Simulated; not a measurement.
# La₂O₃: from ε₂ to the dielectric constant ε∞

La₂O₃, trigonal, space group P3̄m1 (No. 164), with a = 3.931 Å and c = 6.112 Å. The run used PBE, from independent transitions between the bands, on a mesh of 6 × 6 × 4 k-points, with Gaussian lines of 0.17 eV full width. The field points along the optic axis.

All transitions between bands add to the electrons' share of the dielectric constant, ε∞, each weighted by the inverse of its energy.

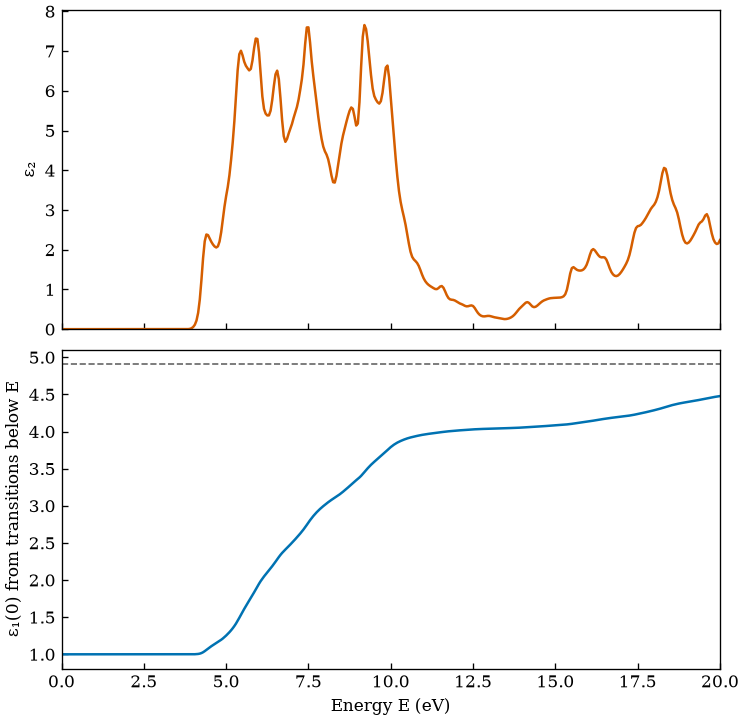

The lower curve adds up the transitions by ε₁(0) = 1 + (2/π) ∫ ε₂(E)/E dE, from zero to the energy on the axis. The dashed line marks where the run's own curve of ε₁ starts, 4.91. Half of what exceeds 1 is reached at 7.8 eV; transitions above 10 eV add 1.12. The integral ends at 4.48; the missing 0.43 belongs to transitions beyond the plot. Weighted with E instead of 1/E, the same integral counts electrons: up to 20 eV it comes to 18.1 electrons for each La₂O₃.

Without local fields ε∞ as a rule comes out larger than with them. The attraction between electron and hole is left out; it would move strength to lower energies. PBE as a rule gives too small a gap, and with it too large a dielectric constant.

Unless a measurement is named, the values are calculated.

The run (SCF and optical response, PBE, La2O3, 5 atoms, k-mesh 7×7×4, cutoff 420 eV, dense mesh 6×6×4) took 34 s on 4 threads of Arm Neoverse V1, shared host.
